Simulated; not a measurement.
The input:

```
crystal:
  lattice:
    - [1.4900510564, -0.8602813785, 9.7593460588]
    - [-1.4900510564, -0.8602813785, 9.7593460588]
    - [0.0, -3.441125514, 9.7593460588]
  atoms:
    - { symbol: Li, position: [0.0, 0.0, 1.0] }
    - { symbol: V, position: [0.5, 0.5, 0.75], spin: 2.0 }
    - { symbol: O, position: [0.2428985254, 0.2428985254, 0.8785507373] }
    - { symbol: O, position: [0.7571014746, 0.7571014746, 0.6214492627] }
    - { symbol: Li, position: [0.0, 0.0, 0.5] }
    - { symbol: V, position: [0.5, 0.5, 0.25], spin: -2.0 }
    - { symbol: O, position: [0.2428985254, 0.2428985254, 0.3785507373] }
    - { symbol: O, position: [0.7571014746, 0.7571014746, 0.1214492627] }
basis:
  ecutwfc: 420
  ecutrho_ratio: 4
kpoints:
  mp_grid: { grid: [5, 5, 5] }
hamiltonian:
  xc: pbe
  hubbard: { sites: [{ species: V, l: d, u_eff: 3.25 }] }
scf:
  occupations: { method: gaussian, width: 0.05 }
output:
  forces: true
  stress: true
  eigenvalues: true
  populations: true
  hubbard: { sites: [{ species: V, l: d }] }
magnetization:
  spin_polarized: true
```

Run as:
```bash
dft run input.yaml --threads 4 --pin off --max-ram 7168MiB --backend cpu --events-out ev --progress --plain --runs-dir out
```

How will the V d shell be filled?

Counting eigenvalues over 0.6 as filled, V (atom A) has 2 filled d states (d²), 2 up and 0 down; the eigenvalues sum to 3.3; V (atom B) has 2 filled d states (d²), 0 up and 2 down; the eigenvalues sum to 3.3. The small eigenvalues come from mixing with neighbours' orbitals.

The k mesh is coarse for this system. Open shells can settle in several states, and this one need not be the lowest.

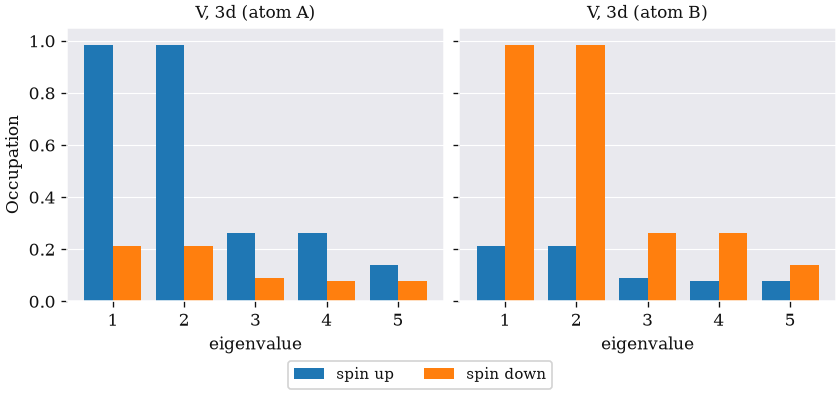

Eigenvalues of the local occupation matrix of the d shell, one panel for each unlike atom (Löwdin-orthogonalised atomic projectors).

Cost: the PBE+U single point behind this (8 atoms in its input) took 11 s (wall time) on 4 threads of Arm Neoverse V2, with a peak memory of 0.87 GiB. The host was shared, so the time is rough. The program was a development build.
